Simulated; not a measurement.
# Angle-resolved view of the (001) face of hcp Mg (7-atom slab), part 2 of 2

How far below the vacuum do the levels of the (001) face of hcp Mg (7-atom slab) lie, and where along the normal do they sit?

From the literature, measured:
- Work function, clean Mg(0001) work function: 3.84 eV (clean Mg surface, quoted literature value; literature value quoted for comparison; surface orientation of the measured sample not stated explicitly). Quoted in “O adsorption and incipient oxidation of the Mg(0001) surface”, 2003, arxiv:cond-mat/0307038.
- Relaxation, expansion of first interlayer distance relative to bulk spacing: 1.7 % (clean Mg(0001), quoted literature value; literature value quoted for comparison; temperature not stated). Quoted in “O adsorption and incipient oxidation of the Mg(0001) surface”, 2003, arxiv:cond-mat/0307038.

DFT, PBEsol, plane-wave PAW, scalar-relativistic; PAW set soft_1.

So far, work function, upper face (eV): step 2 (relaxation) 3.74.

## 3. Layer-resolved bands, DOS and potential

The main run: bands along the zone's path, each state's share in the top and middle regions, the DOS and the planar potential.

The input, input.yaml:

```yaml
crystal:
  lattice:
    - [3.209, 0.0, 0.0]
    - [1.6045, 2.7790755207, 0.0]
    - [0.0, 0.0, 29.634248]
  atoms:
    - { symbol: Mg, position: [0.0, 0.0, 0.7608872978] }
    - { symbol: Mg, position: [0.6666666667, 0.6666666667, 0.6736393362] }
    - { symbol: Mg, position: [0.0, 0.0, 0.58792894] }
    - { symbol: Mg, position: [0.6666666667, 0.6666666667, 0.5] }
    - { symbol: Mg, position: [0.0, 0.0, 0.41207106] }
    - { symbol: Mg, position: [0.6666666667, 0.6666666667, 0.3263606638] }
    - { symbol: Mg, position: [0.0, 0.0, 0.2391127022] }
kpoints:
  mp_grid: { grid: [12, 12, 1] }
scf:
  occupations: { method: fermi_dirac, width: 0.05 }
  n_extra_bands: 10
hamiltonian:
  xc: pbesol
  pseudopotentials: { kind: paw, paw: { folder: soft_1 }, xc_functional: pbe }
output:
  forces: true
  write_potential: true
  volumetric_format: []
  dos:
    projected: true
    de: 0.05
    e_range: [-30, 12]
    method: { smearing: { sigma: 0.15, scheme: gaussian } }
  eigenstates:
    kpoints:
      - [-0.33333333, 0.33333333, 0.0]
      - [-0.36666667, 0.31666667, 0.0]
      - [-0.4, 0.3, 0.0]
      - [-0.43333333, 0.28333333, 0.0]
      - [-0.46666667, 0.26666667, 0.0]
      - [0.5, 0.25, 0.0]
      # [... 40 more points ...]
      - [-0.36666667, 0.26666667, 0.0]
      - [-0.35, 0.3, 0.0]
    e_range: [-8.0, 4.0]
    unfold:
      supercell_matrix: [[1, 0, 0], [0, 1, 0], [0, 0, 1]]
      layers:
        axis: 3
        edges: [0.104134, 0.282737, 0.456375, 0.543625, 0.717262, 0.895866]
```

Started as:

```
$ dft run input.yaml --threads 4 --pin off --max-ram 11264MiB --backend cpu --events-out ev --progress --plain --runs-dir out
```

Numbers of over 12 decimals in the logs are rounded to 6 here.

What it wrote:

```text
[...]
Crystal: 7 atoms, lattice volume = 264.280 Å³
Basis set: ecut = 420 eV, 5259 PW (Γ), exchange–correlation on 48×48×400 points (8 copies of the dense FFT grid, shifted against one another)
Bands: 45, of which v1, the nominal top of the filled ones, is band 35 counted from 1 (34 counted from 0)
Symmetry: 12 space group operations
[...]
k-points: 19 of 144 (time reversal used)
[...]
SCF iter   1: F=—  HF=-13383.951560 eV  |F-HF|=—  |Δ(HF+E_count)|=         —  Δρ=1.20e-2  dr2=3.42e0  ethr=3.10e-3  ⟨swp⟩=12.5  Hψ=4789  notcnv=0  defer=11
[...]
SCF iter   7: F=-13383.662889 eV  HF=-13383.662889 eV  |F-HF|=6.66e-9  |Δ(HF+E_count)|=   8.31e-8  Δρ=1.36e-6  dr2=1.30e-8  ethr=1.43e-10  ⟨swp⟩=20.5  Hψ=5888  notcnv=0
SCF 1 converged in 7 iterations: F = -13383.662889 eV  dr2 = 1.30e-8
[...]
NSCF: frozen V_eff on 48 k-points
[...]
SCF converged after 7 iterations
Free energy (F): -13383.662889 eV
[...]
Internal energy: -13383.631785 eV  (E = F + TS)
E sigma→0 (E₀):  -13383.647337 eV
Entropy (-TS):   -0.031105 eV (-4.444 meV/atom)
Fermi energy:    1.955689 eV
[...]
--- Forces (eV/Å), atoms counted from 1 ---
  atom   1  Mg    -0.00000000     0.00000000    -0.01487277
  atom   2  Mg    -0.00000000    -0.00000000     0.00781941
  atom   3  Mg    -0.00000000     0.00000000    -0.09182085
  atom   4  Mg     0.00000000     0.00000000     0.00000000
  atom   5  Mg    -0.00000000     0.00000000     0.09182085
  atom   6  Mg    -0.00000000    -0.00000000    -0.00781941
  atom   7  Mg    -0.00000000     0.00000000     0.01487277
  max |Σ_I F_I| component: 2.08e-17 eV/Å
--- Band table (eV; the first three rows and the last of 19) ---
  k-point 0: bands = [... 31 lower, -3.3551, -2.5144, -1.4479, -0.2428, 0.7729, 2.3062, 3.6678, 4.7572, ... 6 higher]
  k-point 1: bands = [... 31 lower, -3.2212, -2.3815, -1.3162, -0.1114, 0.8982, 2.4329, 3.7933, 4.8850, ... 6 higher]
  k-point 2: bands = [... 31 lower, -2.8208, -1.9842, -0.9225, 0.2804, 1.2743, 2.8089, 4.1630, 5.2618, ... 6 higher]
  k-point 18: bands = [... 31 lower, 1.6594, 1.6916, 1.7206, 1.9937, 2.1618, 2.2497, 2.4127, 2.7732, ... 6 higher]
```

Elapsed: 15 s, on 4 threads of Arm Neoverse V2, shared host; peak memory 0.79 GiB.

Numbers from this step:

- zero of energy: Fermi level
- share of occupied states in no projected shell: 0.2658 of the occupied states in the window
- DOS at the Fermi level: 3.640 states/eV/cell
- work function, upper face: 3.745 eV
- work function, lower face: 3.745 eV

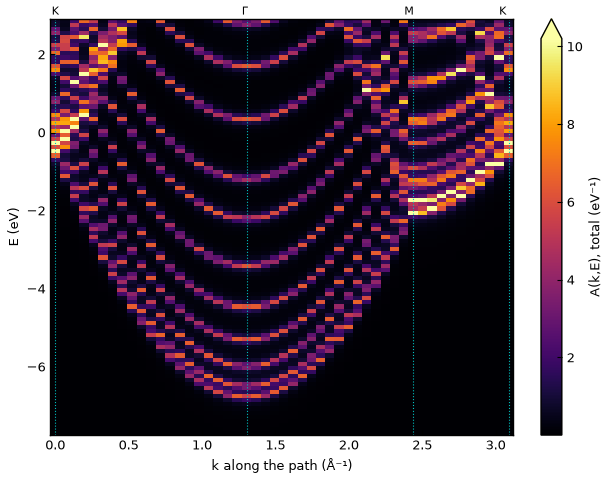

A(k,E), total over k along the path and E. Zero: Fermi level.

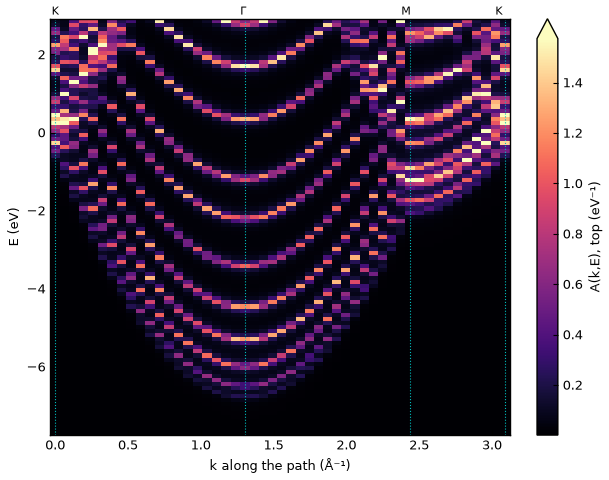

A(k,E), top over k along the path and E. Zero: Fermi level.

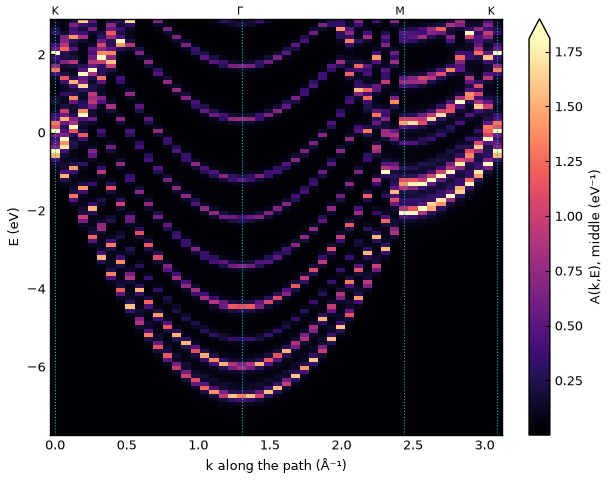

A(k,E), middle over k along the path and E. Zero: Fermi level.

Peaks of A(k,E) at the labelled points: for each region the eleven nearest the zero at most, each over 6 % of that point's highest, and the highest may be left out; weight and spread sum the levels within three half widths or 0.3 eV, so near peaks share levels. Peaks of the spectral function, the first 40 of 99 rows:

| point | weight on | E (eV) | A (1/eV) | weight near the peak | rms spread of levels (eV) |
| --- | --- | --- | --- | --- | --- |
| K | total | -0.52 | 19.1 | 6 | 0.125 |
| K | total | -0.26 | 16.68 | 7 | 0.189 |
| K | total | 0.04 | 7.927 | 4 | 0.202 |
| K | total | 0.22 | 8.99 | 4 | 0.151 |
| K | total | 0.28 | 8.958 | 4 | 0.151 |
| K | total | 0.46 | 7.502 | 3 | 0.104 |
| K | total | 0.82 | 6.737 | 1 | 0 |
| K | total | 1.6 | 7.872 | 2 | 0.049 |
| K | total | 1.68 | 7.989 | 2 | 0.049 |
| K | total | 2.04 | 7.199 | 2 | 0.084 |
| K | total | 2.2 | 7.036 | 2 | 0.084 |
| K | top | -0.52 | 0.624 | 0.352 | 0.11 |
| K | top | -0.26 | 1.481 | 0.414 | 0.165 |
| K | top | 0.04 | 0.653 | 0.652 | 0.177 |
| K | top | 0.3 | 2.5 | 0.852 | 0.123 |
| K | top | 0.46 | 2.082 | 0.79 | 0.099 |
| K | top | 0.82 | 1.491 | 0.222 | 0 |
| K | top | 1.6 | 1.502 | 0.354 | 0.049 |
| K | top | 1.68 | 1.282 | 0.354 | 0.049 |
| K | top | 2.04 | 0.594 | 0.311 | 0.069 |
| K | top | 2.2 | 1.61 | 0.311 | 0.069 |
| K | top | 2.6 | 1.096 | 0.168 | 0 |
| K | middle | -0.52 | 4.602 | 0.799 | 0.069 |
| K | middle | -0.24 | 0.579 | 1.175 | 0.255 |
| K | middle | 0.04 | 2.589 | 0.722 | 0.123 |
| K | middle | 0.2 | 1.862 | 0.717 | 0.117 |
| K | middle | 0.44 | 0.364 | 0.341 | 0.077 |
| K | middle | 0.82 | 0.324 | 0.044 | 0 |
| K | middle | 1.6 | 1.4 | 0.297 | 0.046 |
| K | middle | 1.68 | 0.954 | 0.297 | 0.046 |
| K | middle | 2.04 | 2.071 | 0.367 | 0.059 |
| K | middle | 2.2 | 0.53 | 0.367 | 0.059 |
| K | middle | 2.6 | 0.562 | 0.083 | 0 |
| Γ | total | -6.78 | 6.589 | 2 | 0.143 |
| Γ | total | -6.5 | 6.601 | 2 | 0.143 |
| Γ | total | -5.98 | 6.496 | 1 | 0 |
| Γ | total | -5.32 | 6.244 | 1 | 0 |
| Γ | total | -4.48 | 6.183 | 1 | 0 |
| Γ | total | -3.4 | 6.374 | 1 | 0 |
| Γ | total | -2.2 | 6.399 | 1 | 0 |

The DOS has structure finer than the step of the table below, so its rows give means over 0.5 eV, whole bins alone (the curve runs from -8.62 to 2.67 eV). Peaks (eV: height): total -2.83: 2.93, -1.73: 4.18, -0.93: 3.46, -0.03: 3.78, 1.07: 4.27, 1.48: 4.13, 1.88: 4.48; Mg 3s -5.53: 1.41, -5.03: 1.83, -4.33: 2.33, -2.83: 2.58, -1.73: 3.05, -1.23: 1.78, 0.68: 1.33; Mg 3p* -0.03: 2.62, 1.07: 3.26, 1.48: 3.37, 1.88: 3.56.

* holds the states left over by the projection beside any projected weight of its own. DOS against E, zero at the Fermi level; means over each step; values in states/eV/cell:

| E (eV) | total | Mg 3s | Mg 3p* |
| --- | --- | --- | --- |
| -7.5 | 0 | 0 | 0 |
| -7.0 | 0.0516 | 0.0516 | 6.2e-5 |
| -6.5 | 0.542 | 0.541 | 0.00120 |
| -6.0 | 0.906 | 0.901 | 0.00424 |
| -5.5 | 1.14 | 1.13 | 0.00982 |
| -5.0 | 1.65 | 1.63 | 0.0256 |
| -4.5 | 1.56 | 1.51 | 0.0431 |
| -4.0 | 1.95 | 1.87 | 0.0821 |
| -3.5 | 1.99 | 1.86 | 0.138 |
| -3.0 | 2.41 | 2.15 | 0.261 |
| -2.5 | 2.36 | 1.99 | 0.379 |
| -2.0 | 2.67 | 2.02 | 0.654 |
| -1.5 | 2.82 | 1.86 | 0.964 |
| -1.0 | 3.21 | 1.48 | 1.73 |
| -0.5 | 3.02 | 1.02 | 1.99 |
| 0.0 | 3.24 | 1.03 | 2.21 |
| 0.5 | 2.96 | 1.01 | 1.94 |
| 1.0 | 3.72 | 0.936 | 2.79 |
| 1.5 | 3.69 | 0.702 | 2.99 |
| 2.0 | 3.97 | 0.686 | 3.28 |

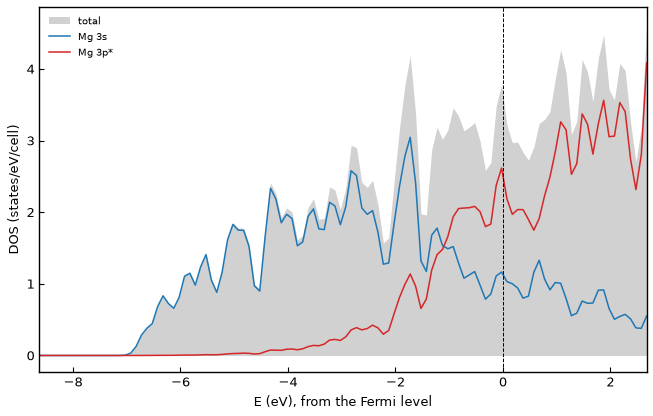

DOS, plotted against E.

This run's widths, added to any smearing of the DOS itself: Gaussian 0.15 eV, Lorentzian 0.05 eV plus 0.08 an eV of depth. The intensity by binding energy, zero at the Fermi level; values in % of the maximum within 13 eV:

| binding energy (eV) | 21.2 eV | 40.8 eV | 600 eV | 1486.7 eV | 5950 eV |
| --- | --- | --- | --- | --- | --- |
| -1 | 1.51 | 1.53 | 1.45 | 1.43 | 1.42 |
| 0 | 43.2 | 48.9 | 34.4 | 30.6 | 28.1 |
| 1 | 80.9 | 88.2 | 71.7 | 67.4 | 64.6 |
| 2 | 79.9 | 79.2 | 80.9 | 81.4 | 81.8 |
| 3 | 75.2 | 71.6 | 79.5 | 81.5 | 82.8 |
| 4 | 62.8 | 57.5 | 67.9 | 70.6 | 72.4 |
| 5 | 48.5 | 42.3 | 53.2 | 55.9 | 57.6 |
| 6 | 27.3 | 21.4 | 30.5 | 32.6 | 33.9 |
| 7 | 6.16 | 4.56 | 6.94 | 7.50 | 7.85 |
| 8 | 1.71 | 1.41 | 1.89 | 2.00 | 2.07 |

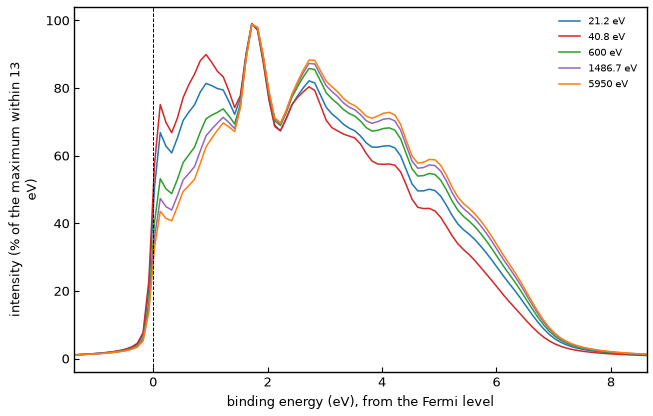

Intensity, plotted against binding energy.

Maxima picked by a test of local sharpness, so broad peaks and shoulders can be missing; peaks within 0.45 eV of a curve's cut are left out. Valence peaks, by row:

| photon energy (eV) | binding energy (eV) | height (% of the maximum within 13 eV) | main shell | its share (%) |
| --- | --- | --- | --- | --- |
| 21.2 | 4.85 | 50.15 | Mg 3s | 98.9 |
| 21.2 | 4.1 | 62.99 | Mg 3s | 97.98 |
| 21.2 | 2.75 | 82.43 | Mg 3s | 93.87 |
| 21.2 | 1.75 | 100 | Mg 3s | 86.28 |
| 21.2 | 0.95 | 81.58 | Mg 3s | 67.73 |
| 21.2 | 0.15 | 67.15 | Mg 3s | 53.53 |
| 40.8 | 2.75 | 80.57 | Mg 3s | 91.51 |
| 40.8 | 1.75 | 100 | Mg 3s | 81.44 |
| 40.8 | 0.9 | 90.06 | Mg 3s | 58.66 |
| 40.8 | 0.15 | 75.28 | Mg 3p* | 56.1 |
| 600 | 4.85 | 54.83 | Mg 3s | 99.54 |
| 600 | 4.1 | 68.26 | Mg 3s | 99.15 |
| 600 | 2.75 | 86.2 | Mg 3s | 97.32 |
| 600 | 1.75 | 100 | Mg 3s | 93.72 |
| 600 | 1.2 | 73.89 | Mg 3s | 87.49 |
| 600 | 0.15 | 53.53 | Mg 3s | 73.32 |
| 1487 | 4.85 | 57.39 | Mg 3s | 99.79 |
| 1487 | 4.1 | 71.05 | Mg 3s | 99.61 |
| 1487 | 2.75 | 87.73 | Mg 3s | 98.73 |
| 1487 | 1.75 | 100 | Mg 3s | 96.97 |
| 1487 | 1.25 | 71.47 | Mg 3s | 94.13 |
| 1487 | 0.15 | 47.72 | Mg 3s | 85.56 |
| 5950 | 4.85 | 59.03 | Mg 3s | 99.94 |
| 5950 | 4.1 | 72.86 | Mg 3s | 99.89 |
| 5950 | 2.75 | 88.73 | Mg 3s | 99.63 |
| 5950 | 1.75 | 100 | Mg 3s | 99.1 |
| 5950 | 1.25 | 69.92 | Mg 3s | 98.21 |
| 5950 | 0.15 | 43.92 | Mg 3s | 95.32 |

The planar mean, electrostatic potential oscillates, so the rows of the table below give means over windows of 2.52 Å about each position, cut where the curve ends. Its maxima inside the range that stand out by 2 % of the span (Å: eV): 8.4: 0.941, 11.0: 0.862, 13.5: 1.05, 16.2: 1.05, 18.7: 0.862, 21.2: 0.941. Its minima: 7.1: -13.5, 9.6: -13.4, 12.2: -13.3, 14.8: -13.6, 17.5: -13.3, 20.0: -13.4, 22.5: -13.5.

From the Fermi level. Planar mean, electrostatic potential against z; means over each step:

| z (Å) | planar mean, electrostatic potential (eV) |
| --- | --- |
| 1.26 | 3.74 |
| 3.78 | 3.68 |
| 6.30 | -3.63 |
| 8.82 | -4.62 |
| 11.34 | -4.80 |
| 13.86 | -4.51 |
| 16.38 | -4.45 |
| 18.90 | -4.76 |
| 21.42 | -4.51 |
| 23.94 | -0.0647 |
| 26.46 | 3.73 |
| 28.98 | 3.74 |

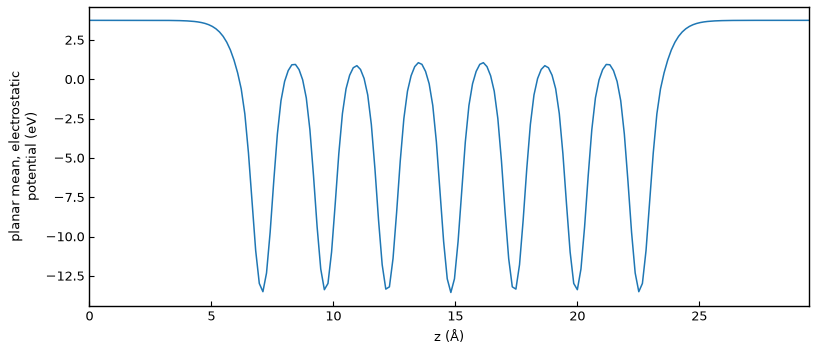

Planar mean, electrostatic potential, plotted against z.

Shapes are the site's partial DOS without matrix elements, which overweights lines from ligand s bands. Intensity, Mg L2,3 against emission energy less the core level's binding energy, zero at the Fermi level; read off at these points:

| emission energy less the core level's binding energy (eV) | intensity, Mg L2,3 (% of the unpolarised maximum) |
| --- | --- |
| -8.50 | 1.45 |
| -8.00 | 2.13 |
| -7.50 | 3.73 |
| -7.00 | 9.25 |
| -6.50 | 23.0 |
| -6.00 | 38.3 |
| -5.50 | 50.9 |
| -5.00 | 63.4 |
| -4.50 | 71.2 |
| -4.00 | 81.3 |
| -3.50 | 84.6 |
| -3.00 | 93.8 |
| -2.82 | 96.1 |
| -2.50 | 90.4 |
| -2.00 | 93.2 |
| -1.82 | 99.6 |
| -1.50 | 87.4 |
| -1.00 | 69.6 |
| -0.50 | 51.9 |
| 0.00 | 27.0 |
| 0.50 | 2.32 |
| 1.00 | 1.15 |

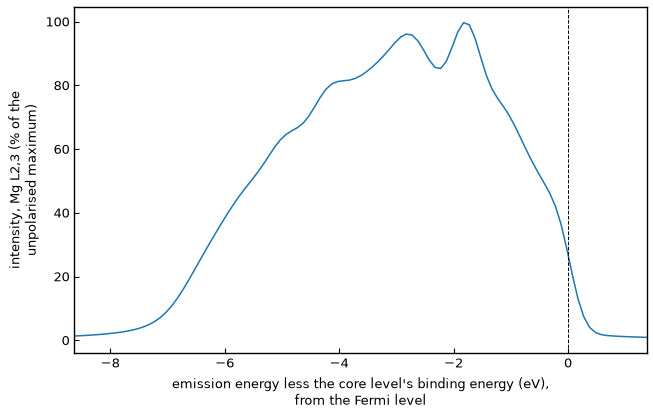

Intensity, Mg L2,3, plotted against emission energy less the core level's binding energy.

Window up to 2.7 eV. Shell moments, by row:

| element | shell | occupied states an atom | centre of occupied part (eV) | rms width of occupied part (eV) | centre up to the window's top (eV) | rms width up to the window's top (eV) |
| --- | --- | --- | --- | --- | --- | --- |
| Mg | 3s | 1.466 | -3.148 | 1.673 | -2.4 | 2.255 |
| Mg | 3p* | 0.5308 | -1.14 | 0.9617 | 0.6149 | 1.491 |

Shapes are the site's partial DOS without matrix elements, which overweights lines from ligand s bands. Emission peaks, by row:

| line | energy (eV) | height (%) |
| --- | --- | --- |
| Mg L2,3 | -2.8 | 96.21 |
| Mg L2,3 | -1.8 | 100 |

The spectra weight each projected shell by its atomic cross section (Dirac–Hartree–Slater) and angular factor, for unpolarised light with the analyser at 45° from the beam. Broadening, on top of any smearing of the DOS itself: a Gaussian of 0.15 eV and a Lorentzian of 0.05 eV plus 0.08 times the binding energy (full widths), Fermi edge at 20 K. Each atom is damped by exp[−depth/(λ cos θ)], θ = 60° from the normal, λ from the universal curve. Curves are cut 10 eV under the photon energy, above any shell that the free atom's threshold puts out of reach, or at the lower edge of the window: 8.7 eV at 21.2 eV, 8.7 eV at 40.8 eV, 8.7 eV at 600 eV, 8.7 eV at 1486.7 eV and 8.7 eV at 5950 eV. A star in tables and legends marks shells that hold the states left over by the projection (26.6 % of the filled ones), a stand-in for orbitals that the files don't project on. Dipole terms alone, which is rough above 3 keV; no background, satellites or final-state effects.

Share of each shell in the spectrum's area (%), by photon energy:

| shell | 21.2 eV | 40.8 eV | 600 eV | 1486.7 eV | 5950 eV |
| --- | --- | --- | --- | --- | --- |
| Mg 3s | 86.5 | 81.3 | 93.9 | 97.1 | 99.1 |
| Mg 3p* | 13.5 | 18.7 | 6.1 | 2.9 | 0.9 |

Regions along c: top from 21.3 to 26.5 Å, middle from 13.5 to 16.1 Å.

States with weight above 0.08 nearest the zero at K of the zone, within the window kept, -6.8 to 3.0 eV (levels that the program groups as degenerate share a row):

| E (eV) | weight, total | weight, top | weight, middle |
| --- | --- | --- | --- |
| -0.52 | 1.00 | 0.03 | 0.25 |
| -0.51 | 1.00 | 0.03 | 0.32 |
| -0.50 | 1.00 | 0.03 | 0.18 |
| -0.30 | 1.00 | 0.07 | 0.01 |
| -0.26 | 1.00 | 0.10 | 0.01 |
| -0.23 | 1.00 | 0.09 | 0.04 |
| 0.04 | 1.00 | 0.06 | 0.38 |
| 0.21 | 1.00 | 0.18 | 0.24 |
| 0.29 | 1.00 | 0.32 | 0.07 |
| 0.46 | 1.00 | 0.29 | 0.03 |

States with weight above 0.08 nearest the zero at Γ of the zone, within the window kept, -6.8 to 3.0 eV (levels that the program groups as degenerate share a row):

| E (eV) | weight, total | weight, top | weight, middle |
| --- | --- | --- | --- |
| -6.50 | 1.00 | 0.10 | 0.02 |
| -5.98 | 1.00 | 0.17 | 0.24 |
| -5.31 | 1.00 | 0.21 | 0.05 |
| -4.47 | 1.00 | 0.20 | 0.18 |
| -3.40 | 1.00 | 0.17 | 0.11 |
| -2.20 | 1.00 | 0.20 | 0.11 |
| -1.18 | 1.00 | 0.21 | 0.12 |
| 0.35 | 1.00 | 0.21 | 0.12 |
| 1.71 | 1.00 | 0.25 | 0.11 |
| 2.80 | 1.00 | 0.24 | 0.06 |

States with weight above 0.08 nearest the zero at M of the zone, within the window kept, -6.8 to 3.0 eV (levels that the program groups as degenerate share a row):

| E (eV) | weight, total | weight, top | weight, middle |
| --- | --- | --- | --- |
| -1.78 | 1.00 | 0.09 | 0.01 |
| -1.75 | 1.00 | 0.10 | 0.02 |
| -1.36 | 1.00 | 0.11 | 0.32 |
| -1.22 | 1.00 | 0.25 | 0.14 |
| -0.88 | 1.00 | 0.24 | 0.04 |
| -0.28 | 1.00 | 0.18 | 0.07 |
| 0.23 | 1.00 | 0.15 | 0.25 |
| 0.35 | 1.00 | 0.22 | 0.12 |
| 1.24 | 1.00 | 0.17 | 0.11 |
| 1.35 | 1.00 | 0.16 | 0.14 |

The largest force component on a free atom is 0.015 eV/Å, so the atoms are at rest for these settings too. At the Fermi level the DOS is 3.64 states/eV a cell.

## 4. What came out

```json
{
 "work function": "3.74 eV"
}
```

**Reading.** The Fermi level of the (001) face of hcp Mg (7-atom slab) lies 3.74 eV below the vacuum. No level with weight over 0.3 between −3.0 and 3.0 eV at the labelled points has over 36 % of its weight in the top region and under 6 % in the middle, the test used here for a surface state; levels near these limits can still be surface states of a thicker slab. Against experiment, the work function is 3.74 eV here and 3.84 eV measured (quoted in “O adsorption and incipient oxidation of the Mg(0001) surface”, 2003, arxiv:cond-mat/0307038), 0.10 eV lower in the calculation. Small or evenly spaced maxima in the DOS and spectra can be ripples of the k-mesh or the slab's few quantum-well levels.

[Logs are printed without paths, hosts, clocks, repeated set-up lines and the standing remarks that a program may print on its own settings, such as how far it seeks lower states.]

[Hosts, paths, dates, database ids (printed as entryN), source tags and the programs' standing remarks are cut or masked in the printed files.]

[Maps of the electrostatic potential energy from the program leave out the sawtooth potential of an applied field or a dipole correction, so their vacuum need not be flat; work functions include it.]
